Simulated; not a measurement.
# Angle-resolved view of monolayer V2O5, part 2 of 4

How far below the vacuum do the levels of monolayer V2O5 lie, and where along the normal do they sit?

DFT, PBEsol+U, plane-wave PAW, default files, scalar-relativistic.

So far. Step 2 (The crystal that the slab is cut from): The starting moments died away, so the state found is non-magnetic.

## (3) Relaxing the atoms

System of this step: V2O5. The cell holds 14 atoms: 10 O and 4 V. Its edges and angles: a = 6.290 Å, b = 6.597 Å, c = 19.595 Å, α = 90.0°, β = 90.0°, γ = 75.9°. It derives from V2O5. How the cell was made: sheets cut from a layered crystal; 1 sheet. Regions: L1, 2 atoms (2 O); L2, 10 atoms (6 O and 4 V); L3, 2 atoms (2 O). Vacuum lies along c.

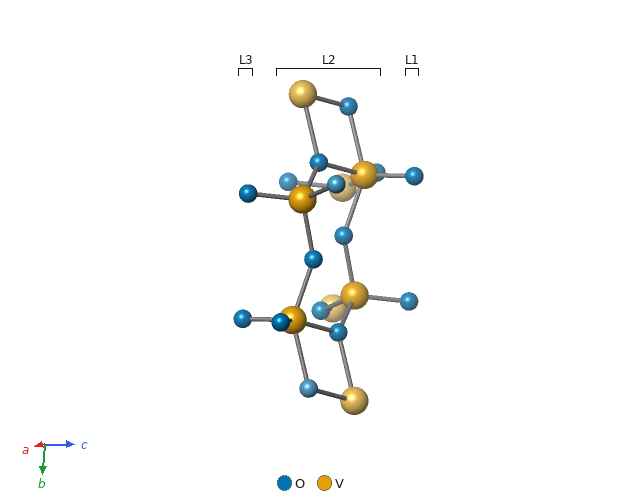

The cell of this step (oxygen blue, vanadium orange). Some periodic images of atoms are drawn too.

The cut or typed positions aren't at rest, and spectra shift with geometry, so the relaxation comes first. A dispersion term is on.

input.yaml reads:

```yaml
crystal:
  lattice:
    - [6.2899, 0.0, 0.0]
    - [1.605672, 6.39885, 0.0]
    - [0.0, 0.0, 19.5947179511]
  atoms:
    - { symbol: O, position: [0.482362709, 0.290399783, 0.617243789] }
    - { symbol: O, position: [0.138489269, 0.86323153, 0.597537413] }
    - { symbol: O, position: [0.115736909, 0.295941379, 0.53906538] }
    - { symbol: V, position: [0.410548939, 0.290811768, 0.538934069], spin: 2.0 }
    - { symbol: V, position: [0.247864533, 0.833486605, 0.522765435], spin: 2.0 }
    - { symbol: O, position: [0.460936366, 0.986210952, 0.513400205] }
    - { symbol: O, position: [0.364430629, 0.563229841, 0.509284116] }
    - { symbol: O, position: [0.785068973, 0.64621795, 0.490715884] }
    - { symbol: O, position: [0.688563236, 0.223236839, 0.486599795] }
    - { symbol: V, position: [0.901635069, 0.375961187, 0.477234565], spin: 2.0 }
    - { symbol: V, position: [0.738950663, 0.918636023, 0.461065931], spin: 2.0 }
    - { symbol: O, position: [0.033762693, 0.913506412, 0.46093462] }
    - { symbol: O, position: [0.011010333, 0.346216261, 0.402462587] }
    - { symbol: O, position: [0.667136893, 0.919048008, 0.382756211] }
magnetization:
  spin_polarized: true
kpoints:
  mp_grid: { grid: [4, 4, 1] }
scf:
  occupations: { method: fermi_dirac, width: 0.02 }
  n_extra_bands: 12
hamiltonian:
  xc: pbesol
  pseudopotentials: { kind: paw }
  dispersion: d3bj
  hubbard:
    projectors: ortho-atomic
    sites: [{ species: V, l: d, u_eff: 3.25 }]
output:
  forces: true
  write_potential: true
  volumetric_format: []
relax:
  f_tol: 0.03
  max_steps: 45
  cell: { fix: [c, alpha, beta] }
```

On the command line:

```bash
> dft run input.yaml --threads 4 --pin off --max-ram 14336MiB --backend cpu --events-out ev --progress --plain --runs-dir out
```

Numbers of over 12 decimals in the logs are rounded to 6 here.

The log of the run:

```text
[...]
Crystal: 14 atoms, lattice volume = 788.651 Å³
Basis set: ecut = 420 eV, 15379 PW (Γ), exchange–correlation on 90×90×270 points (8 copies of the dense FFT grid, shifted against one another)
Bands: 68, of which v1, the nominal top of the filled ones, is band 56 counted from 1 (55 counted from 0)
Symmetry: 2 space group operations
[...]
k-points: 10 of 16
[...]
Starting moments: Σ|m| = 8 μB on 4 of 14 sites
[...]
SCF iter   1: F=—  HF=-17160.801669 eV  |F-HF|=—  |Δ(HF+E_count)|=         —  Δρ=8.04e-2 (↑8.04e-2 ↓5.18e-2)  dr2=1.19e2  dr2_m=8.10e0  M=0.000 μB ∫|m|=2.531 μB  β_m=0.30  ethr=3.10e-3  ⟨swp⟩=7.5  Hψ=5331  notcnv=0
[...]
SCF iter  28: F=-17142.279076 eV  HF=-17142.279076 eV  |F-HF|=5.64e-10  |Δ(HF+E_count)|=  2.36e-10  Δρ=1.87e-7 (↑1.65e-7 ↓1.87e-7)  dr2=6.29e-10  dr2_m=9.27e-11  M=0.000 μB ∫|m|=0.000 μB  ethr=1.00e-12  ⟨swp⟩=4.5  Hψ=6414  notcnv=0
[...]
SCF 1 converged in 28 iterations: F = -17142.279076 eV  dr2 = 6.29e-10
[...]
relax step   1: F+E_penalty+E_count = -17142.27907568 eV  Δ(F+E_penalty+E_count) = +0.000e0 eV  max|allowed force component| = 1.750e0 eV/Å  Δτ_max = 0.0000 Å  P = -2.165 GPa  Ω = 788.651 Å³  fix = [c, alpha, beta]  reactions: c -2.509 GPa; alpha +0.055, beta -0.055 GPa/rad  (28 SCF iters, dr2 threshold 1.00e-7 eV, accepted)
Crystal: 14 atoms, lattice volume = 771.119 Å³
Basis set: ecut = 420 eV, 15047 PW (Γ), exchange–correlation on 90×90×270 points (8 copies of the dense FFT grid, shifted against one another)
[...]
Starting moments: Σ|m| = 8 μB on 4 of 14 sites; this step starts from the density that it was given
[...]
iter 1 solved again at ethr=6.56e-5 eV; its pass at ethr=3.10e-3 eV (dr2=7.35e-2 eV) is discarded
[...]
SCF iter  15: F=-17142.567524 eV  HF=-17142.567524 eV  |F-HF|=9.93e-10  |Δ(HF+E_count)|=   1.35e-8  Δρ=6.24e-7 (↑6.24e-7 ↓5.28e-7)  dr2=4.30e-9  dr2_m=1.27e-9  M=0.000 μB ∫|m|=0.000 μB  ethr=1.91e-11  ⟨swp⟩=6.0  Hψ=7901  notcnv=0
the starting moments were not kept: the SCF closed with an absolute magnetisation of 1.1e-4 μB, where they sum to 8 μB in size (4 sites). That is at most 0.1 of that sum. Measured as dr2_m measures the in/out step, that magnetisation stands 1.8e-9 eV from none, at or under the dr2_threshold of 1.4e-6 eV: it is no larger than a step whose dr2_m would equal this threshold.
SCF 2 converged in 15 iterations: F = -17142.567524 eV  dr2 = 4.30e-9
relax step   2: F+E_penalty+E_count = -17142.56752435 eV  Δ(F+E_penalty+E_count) = -2.884e-1 eV  max|allowed force component| = 7.423e-1 eV/Å  Δτ_max = 0.0343 Å  P = -0.847 GPa  Ω = 771.119 Å³  energy of the carried Pulay correction = +1.865e-2 eV  fix = [c, alpha, beta]  reactions: c -1.005 GPa; alpha +0.030, beta -0.025 GPa/rad  (15 SCF iters, dr2 threshold 1.40e-6 eV, accepted)
Crystal: 14 atoms, lattice volume = 760.815 Å³
Basis set: ecut = 420 eV, 14871 PW (Γ), exchange–correlation on 90×90×270 points (8 copies of the dense FFT grid, shifted against one another)
[...]
SCF iter  14: F=-17142.627259 eV  HF=-17142.627259 eV  |F-HF|=1.58e-9  |Δ(HF+E_count)|=   1.22e-8  Δρ=8.27e-7 (↑4.77e-7 ↓8.27e-7)  dr2=7.35e-9  dr2_m=1.20e-9  M=0.000 μB ∫|m|=0.000 μB  ethr=8.50e-11  ⟨swp⟩=6.0  Hψ=8061  notcnv=0
[...]
SCF 3 converged in 14 iterations: F = -17142.627259 eV  dr2 = 7.35e-9
relax step   3: F+E_penalty+E_count = -17142.62725896 eV  Δ(F+E_penalty+E_count) = -5.973e-2 eV  max|allowed force component| = 7.471e-2 eV/Å  Δτ_max = 0.0238 Å  P = +0.088 GPa  Ω = 760.815 Å³  energy of the carried Pulay correction = +2.980e-2 eV  fix = [c, alpha, beta]  reactions: c +0.150 GPa; alpha +0.010, beta -0.016 GPa/rad  (14 SCF iters, dr2 threshold 1.40e-6 eV, accepted)
[...]
relax step   4: F+E_penalty+E_count = -17142.62743176 eV  Δ(F+E_penalty+E_count) = -1.728e-4 eV  max|allowed force component| = 1.665e-1 eV/Å  Δτ_max = 0.0897 Å  P = -0.012 GPa  Ω = 764.175 Å³  energy of the carried Pulay correction = +2.615e-2 eV  fix = [c, alpha, beta]  reactions: c -0.087 GPa; alpha -0.008, beta +0.035 GPa/rad  (15 SCF iters, dr2 threshold 3.49e-7 eV, accepted)
[...]
relax step   5: F+E_penalty+E_count = -17142.62824185 eV  Δ(F+E_penalty+E_count) = -8.101e-4 eV  max|allowed force component| = 2.395e-2 eV/Å  Δτ_max = 0.0107 Å  P = -0.012 GPa  Ω = 765.399 Å³  energy of the carried Pulay correction = +2.482e-2 eV  fix = [c, alpha, beta]  reactions: c -0.017 GPa; alpha +0.000, beta +0.006 GPa/rad  (12 SCF iters, dr2 threshold 1.40e-6 eV, accepted)
[...]
relax step   6: F+E_penalty+E_count = -17142.62784613 eV  Δ(F+E_penalty+E_count) = +3.957e-4 eV  max|allowed force component| = 1.312e-2 eV/Å  Δτ_max = 0.0066 Å  P = +0.003 GPa  Ω = 766.131 Å³  energy of the carried Pulay correction = +2.403e-2 eV  fix = [c, alpha, beta]  reactions: c +0.015 GPa; alpha -0.001, beta +0.001 GPa/rad  (13 SCF iters, accepted)
[...]
relax step   7: F+E_penalty+E_count = -17142.60933304 eV  Δ(F+E_penalty+E_count) = +1.851e-2 eV  max|allowed force component| = 1.354e-2 eV/Å  Δτ_max = 0.0000 Å  P = -0.043 GPa  Ω = 766.131 Å³  fix = [c, alpha, beta]  reactions: c -0.012 GPa; alpha -0.001, beta +0.002 GPa/rad  stress off target by 8.95e-2 GPa on what of the cell is left free  SCF on the basis re-selected at this cell (its energy is not comparable with the rows above)  (9 SCF iters)
[...]
relax step   8: F+E_penalty+E_count = -17142.61118081 eV  Δ(F+E_penalty+E_count) = -1.848e-3 eV  max|allowed force component| = 1.062e-2 eV/Å  Δτ_max = 0.0119 Å  P = -0.003 GPa  Ω = 764.975 Å³  energy of the carried Pulay correction = +1.234e-3 eV  fix = [c, alpha, beta]  reactions: c -0.010 GPa; alpha -0.001, beta -0.001 GPa/rad  (13 SCF iters, dr2 threshold 2.00e-8 eV, accepted)
[...]
SCF iter   1: F=—  HF=-17142.609785 eV  |F-HF|=—  |Δ(HF+E_count)|=         —  Δρ=8.27e-6 (↑8.24e-6 ↓8.27e-6)  dr2=1.34e-7  dr2_m=1.06e-10  M=0.000 μB ∫|m|=0.000 μB  β_m=0.30  ethr=3.00e-7  ⟨swp⟩=4.0  Hψ=9580  notcnv=0
eigensolver tolerance schedule: the retry pair's looser diagonalisation over-reported the residual by 2502.70 of it (diagonalisation noise at 0.32 of the residual, at the tolerance the schedule requests for it); recorded, not acted on — ethr = c·dr2/N_el stays at c = 1.0e-1
[...]
Free energy (F): -17142.610124 eV
[...]
Internal energy: -17142.610124 eV  (E = F + TS)
E sigma→0 (E₀):  -17142.610124 eV
Fermi energy:    -4.431341 eV
[...]
--- Forces (eV/Å), atoms counted from 1 ---
  atom   1  O      0.00148103     0.00053342    -0.00348588
  atom   2  O     -0.00087816     0.00042389    -0.00776233
  atom   3  O      0.00676956    -0.00244185    -0.00234351
  atom   4  V     -0.00437354    -0.00228836     0.00120734
  atom   5  V     -0.00205818     0.00923343     0.00849111
  atom   6  O      0.00985853     0.00747151     0.00025752
  atom   7  O      0.00096044    -0.01058918    -0.00227406
  atom   8  O     -0.00096044     0.01058918     0.00227406
  atom   9  O     -0.00985853    -0.00747151    -0.00025752
  atom  10  V      0.00205818    -0.00923343    -0.00849111
  atom  11  V      0.00437354     0.00228836    -0.00120734
  atom  12  O     -0.00676956     0.00244185     0.00234351
  atom  13  O      0.00087816    -0.00042389     0.00776233
  atom  14  O     -0.00148103    -0.00053342     0.00348588
  max |Σ_I F_I| component: 2.17e-18 eV/Å
--- Stress (GPa, compression-positive) ---
        0.003165      -0.006487       0.001854
       -0.006487      -0.004712       0.001351
        0.001854       0.001351      -0.010573
  P = ⅓ Tr σ = -0.0040 GPa (-0.040 kbar)
--- Band table (eV; the first three rows and the last of 20) ---
  k-point 0 ↑: bands = [... 52 lower, -6.2364, -6.1205, -5.9479, -5.8536, -2.7974, -2.7841, -2.0010, -1.9682, ... 8 higher]
  k-point 1 ↑: bands = [... 52 lower, -6.3072, -6.0800, -5.8625, -5.8341, -2.8617, -2.7854, -2.1364, -1.9452, ... 8 higher]
  k-point 2 ↑: bands = [... 52 lower, -6.2718, -6.0509, -5.9199, -5.8235, -2.8874, -2.8275, -2.0831, -1.9168, ... 8 higher]
  k-point 9 ↓: bands = [... 52 lower, -6.2556, -6.0441, -5.9669, -5.7091, -3.1463, -3.1112, -2.2772, -2.0898, ... 8 higher]
Occupation matrices written to <dir>
--- The result so far, ahead of a search for a lower minimum behind the relaxation; the run's own can be another ---
--- Relaxed structure (7 steps of the walk, 7 accepted, 2 SCFs on fresh bases) ---
  F+E_penalty+E_count = -17142.61012376 eV   max|allowed force component| = 1.059e-2 eV/Å   (the final SCF, on the basis selected at the relaxed cell)
  cell:  # Å, volume = 764.9755 Å³
    - [6.278854, -0.00967918, 0]
    - [1.593005, 6.215221, 0]
    - [0, 0, 19.5947179511]
  atoms:
    - { symbol: O, position: [0.468442, 0.291480, 0.615092] }
    - { symbol: O, position: [0.161288, 0.859629, 0.598168] }
    - { symbol: O, position: [0.117989, 0.289882, 0.535254] }
    - { symbol: V, position: [0.406316, 0.289843, 0.537813] }
    - { symbol: V, position: [0.251324, 0.835373, 0.522792] }
    - { symbol: O, position: [0.463420, 0.984542, 0.511307] }
    - { symbol: O, position: [0.362348, 0.563226, 0.506279] }
    - { symbol: O, position: [0.787152, 0.646222, 0.493721] }
    - { symbol: O, position: [0.686080, 0.224906, 0.488693] }
    - { symbol: V, position: [0.898176, 0.374075, 0.477208] }
    - { symbol: V, position: [0.743184, 0.919605, 0.462187] }
    - { symbol: O, position: [0.031511, 0.919566, 0.464746] }
    - { symbol: O, position: [-0.011789, 0.349819, 0.401832] }
    - { symbol: O, position: [0.681058, 0.917968, 0.384908] }
--- Search for a lower minimum behind the relaxation: the rows below count on from the relaxation's ---
SCF iter   1: F=—  HF=-17160.087951 eV  |F-HF|=—  |Δ(HF+E_count)|=         —  Δρ=8.47e-2 (↑8.47e-2 ↓5.28e-2)  dr2=1.11e2  dr2_m=1.06e1  M=0.000 μB ∫|m|=2.438 μB  β_m=0.30  ethr=3.10e-3  ⟨swp⟩=7.5  Hψ=5330  notcnv=0
[...]
SCF iter  26: F=-17142.610124 eV  HF=-17142.610124 eV  |F-HF|=6.08e-10  |Δ(HF+E_count)|=  8.00e-11  Δρ=1.77e-7 (↑1.77e-7 ↓8.94e-8)  dr2=5.52e-10  dr2_m=4.02e-11  M=0.000 μB ∫|m|=0.000 μB  ethr=1.03e-12  ⟨swp⟩=1.0  Hψ=3314  notcnv=0
SCF 1 converged in 26 iterations: F = -17142.610124 eV  dr2 = 5.52e-10
SCF converged after 8 iterations
Magnetization: 0.0000 μB (56.0000 up, 56.0000 down)
Absolute magnetization: 0.0000 μB (∫|ρ↑−ρ↓|, with the PAW one-centre terms)
[...]
Per-site moments (μB) at R_I (Å): [(-8.942747360734724e-7, 0.645305), (-7.292697479284273e-7, 0.649846), (-3.28623430408285e-7, 0.728896), (9.468727030854728e-7, 0.645305), (8.472622826599023e-7, 0.649846), (-2.3533478873270995e-7, 0.757163), (-3.2499619709956066e-7, 0.719078), (-3.2499619711759806e-7, 0.719078), (-2.3533478872443423e-7, 0.757163), (8.47262282599874e-7, 0.649846), (9.46872703037949e-7, 0.645305), (-3.286234303855979e-7, 0.728896), (-7.292697479124516e-7, 0.649846), (-8.942747359971022e-7, 0.645305)]
Free energy (F): -17142.610124 eV
[...]
Internal energy: -17142.610124 eV  (E = F + TS)
E sigma→0 (E₀):  -17142.610124 eV
Fermi energy:    -4.431341 eV
[...]
--- Forces (eV/Å), atoms counted from 1 ---
  atom   1  O      0.00148103     0.00053342    -0.00348588
  atom   2  O     -0.00087816     0.00042389    -0.00776233
  atom   3  O      0.00676956    -0.00244185    -0.00234351
  atom   4  V     -0.00437354    -0.00228836     0.00120734
  atom   5  V     -0.00205818     0.00923343     0.00849111
  atom   6  O      0.00985853     0.00747151     0.00025752
  atom   7  O      0.00096044    -0.01058918    -0.00227406
  atom   8  O     -0.00096044     0.01058918     0.00227406
  atom   9  O     -0.00985853    -0.00747151    -0.00025752
  atom  10  V      0.00205818    -0.00923343    -0.00849111
  atom  11  V      0.00437354     0.00228836    -0.00120734
  atom  12  O     -0.00676956     0.00244185     0.00234351
  atom  13  O      0.00087816    -0.00042389     0.00776233
  atom  14  O     -0.00148103    -0.00053342     0.00348588
  max |Σ_I F_I| component: 2.17e-18 eV/Å
--- Stress (GPa, compression-positive) ---
        0.003165      -0.006487       0.001854
       -0.006487      -0.004712       0.001351
        0.001854       0.001351      -0.010573
  P = ⅓ Tr σ = -0.0040 GPa (-0.040 kbar)
--- Band table (eV; the first three rows and the last of 20) ---
  k-point 0 ↑: bands = [... 52 lower, -6.2364, -6.1205, -5.9479, -5.8536, -2.7974, -2.7841, -2.0010, -1.9682, ... 8 higher]
  k-point 1 ↑: bands = [... 52 lower, -6.3072, -6.0800, -5.8625, -5.8341, -2.8617, -2.7854, -2.1364, -1.9452, ... 8 higher]
  k-point 2 ↑: bands = [... 52 lower, -6.2718, -6.0509, -5.9199, -5.8235, -2.8874, -2.8275, -2.0831, -1.9168, ... 8 higher]
  k-point 9 ↓: bands = [... 52 lower, -6.2556, -6.0441, -5.9669, -5.7091, -3.1463, -3.1112, -2.2772, -2.0898, ... 8 higher]
--- Relaxed structure (7 steps of the walk, 7 accepted, 2 SCFs on fresh bases) ---
[...]
cell:  # Å, volume = 764.9755 Å³
    - [6.278854, -0.00967918, 0]
    - [1.593005, 6.215221, 0]
    - [0, 0, 19.5947179511]
  atoms:
    - { symbol: O, position: [0.468442, 0.291480, 0.615092] }
    - { symbol: O, position: [0.161288, 0.859629, 0.598168] }
    - { symbol: O, position: [0.117989, 0.289882, 0.535254] }
    - { symbol: V, position: [0.406316, 0.289843, 0.537813] }
    - { symbol: V, position: [0.251324, 0.835373, 0.522792] }
    - { symbol: O, position: [0.463420, 0.984542, 0.511307] }
    - { symbol: O, position: [0.362348, 0.563226, 0.506279] }
    - { symbol: O, position: [0.787152, 0.646222, 0.493721] }
    - { symbol: O, position: [0.686080, 0.224906, 0.488693] }
    - { symbol: V, position: [0.898176, 0.374075, 0.477208] }
    - { symbol: V, position: [0.743184, 0.919605, 0.462187] }
    - { symbol: O, position: [0.031511, 0.919566, 0.464746] }
    - { symbol: O, position: [-0.011789, 0.349819, 0.401832] }
    - { symbol: O, position: [0.681058, 0.917968, 0.384908] }
```

Run time: 6.9 min. Hardware: 4 threads of Arm Neoverse V2, shared host; peak memory 2.3 GiB.

Relaxation path:

| step | energy less that of the first step (eV) | largest force component (eV/Å) | pressure (GPa) | volume (Å³) |
| --- | --- | --- | --- | --- |
| 1 | 0.0000 | 1.7496 | -2.16 | 788.65 |
| 2 | -0.2884 | 0.7423 | -0.85 | 771.12 |
| 3 | -0.3482 | 0.0747 | 0.09 | 760.82 |
| 4 | -0.3484 | 0.1665 | -0.01 | 764.17 |
| 5 | -0.3492 | 0.0240 | -0.01 | 765.40 |
| 6 | -0.3488 | 0.0131 | 0.00 | 766.13 |
| 7* | -0.3303 | 0.0135 | -0.04 | 766.13 |
| 8 | -0.3321 | 0.0106 | 0.00 | 764.98 |
| 9* | -0.3310 | 0.0106 | 0.00 | 764.98 |
| 9* | -0.3310 | 0.0106 | 0.00 | 764.98 |

Relaxation steps marked * repeat the geometry before them on a plane-wave basis chosen anew for their cell, so energy and pressure can jump there.

Forces are held to the 2 operations that the run works with; a distortion that breaks them can't arise in this run.

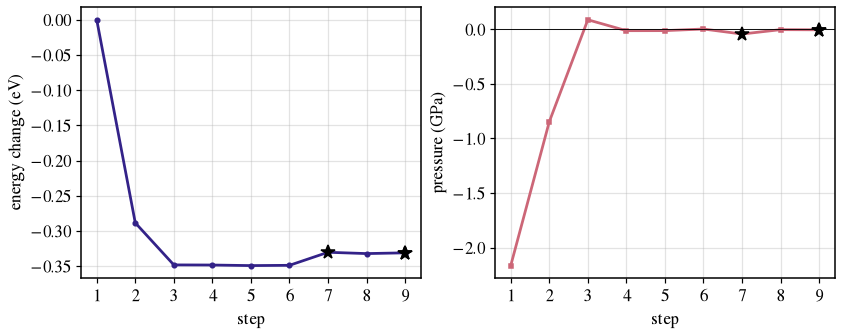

Energy and pressure along the relaxation. Stars mark steps on a basis chosen anew.

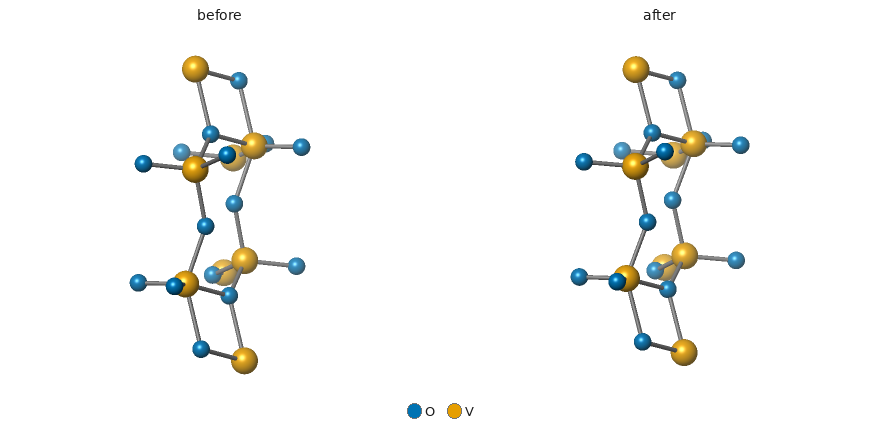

The structure before and after the relaxation, drawn at the same scale.

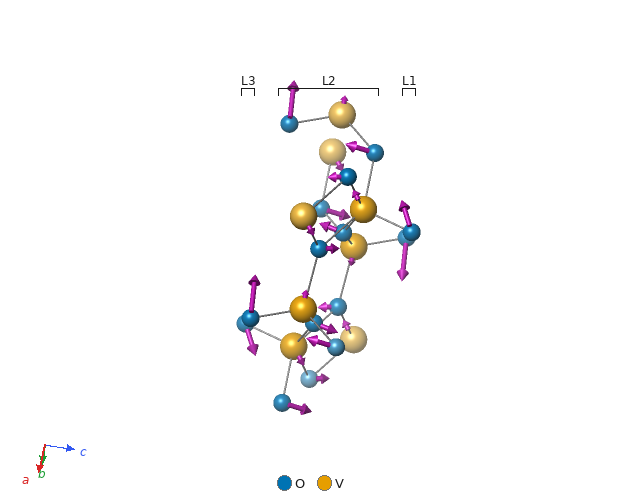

Displacements in the relaxation, exaggerated, measured against the changing cell; the longest in the cell stands for 0.14 Å. Some periodic images of atoms are drawn too.

| cell as run | before | after | change |
| --- | --- | --- | --- |
| a (Å) | 6.290 | 6.279 | -0.2 % |
| b (Å) | 6.597 | 6.416 | -2.7 % |
| γ (°) | 75.91 | 75.71 | -0.3 % |

The atoms that moved most (Å, along periodic axes as changes of fractional coordinates times the final cell, across vacuum about the mean position):

| atom | dx | dy | dz | length |
| --- | --- | --- | --- | --- |
| O2 | 0.137 | -0.023 | 0.012 | 0.140 |
| O13 | -0.137 | 0.023 | -0.012 | 0.140 |
| O14 | 0.086 | -0.007 | 0.042 | 0.096 |
| O1 | -0.086 | 0.007 | -0.042 | 0.096 |
| O12 | -0.004 | 0.038 | 0.075 | 0.084 |
| O3 | 0.004 | -0.038 | -0.075 | 0.084 |
| O8 | 0.013 | 0.000 | 0.059 | 0.060 |
| O7 | -0.013 | 0.000 | -0.059 | 0.060 |

Final coordinates:

```cif
data_structure
_symmetry_space_group_name_H-M 'P 1'
_symmetry_Int_Tables_number 1
_cell_length_a 6.2789
_cell_length_b 6.4161
_cell_length_c 19.5947
_cell_angle_alpha 90.000
_cell_angle_beta 90.000
_cell_angle_gamma 75.712
_cell_volume 764.98
loop_
_atom_site_label
_atom_site_type_symbol
_atom_site_fract_x
_atom_site_fract_y
_atom_site_fract_z
_atom_site_occupancy
O1 O 0.46844 0.29148 0.61509 1
O2 O 0.16129 0.85963 0.59817 1
O3 O 0.11799 0.28988 0.53525 1
V4 V 0.40632 0.28984 0.53781 1
V5 V 0.25132 0.83537 0.52279 1
O6 O 0.46342 0.98454 0.51131 1
O7 O 0.36235 0.56323 0.50628 1
O8 O 0.78715 0.64622 0.49372 1
O9 O 0.68608 0.22491 0.48869 1
V10 V 0.89818 0.37408 0.47721 1
V11 V 0.74318 0.91960 0.46219 1
O12 O 0.03151 0.91957 0.46475 1
O13 O 0.98821 0.34982 0.40183 1
O14 O 0.68106 0.91797 0.38491 1
```

This step gave:

- free energy: -17142.6101 eV
- Fermi energy: -4.431 eV
- pressure: -0.004040 GPa
- gap on the k-mesh: 2.563 eV
- ionisation potential, upper face: 8.773 eV
- upper vacuum level less the lowest empty level (Kohn–Sham affinity): 6.21 eV
- ionisation potential, lower face: 8.773 eV

The relaxation ends with a largest force component of 0.011 eV/Å. The starting moments have collapsed: the run ends non-magnetic.

[end of part 2 of 4]

[Logs are printed without paths, hosts, clocks, repeated set-up lines and the standing remarks that a program may print on its own settings, such as how far it seeks lower states.]

[Hosts, paths, dates, database ids (printed as entryN), source tags and the programs' standing remarks are cut or masked in the printed files.]

[Maps of the electrostatic potential energy from the program leave out the sawtooth potential of an applied field or a dipole correction, so their vacuum need not be flat; work functions include it.]
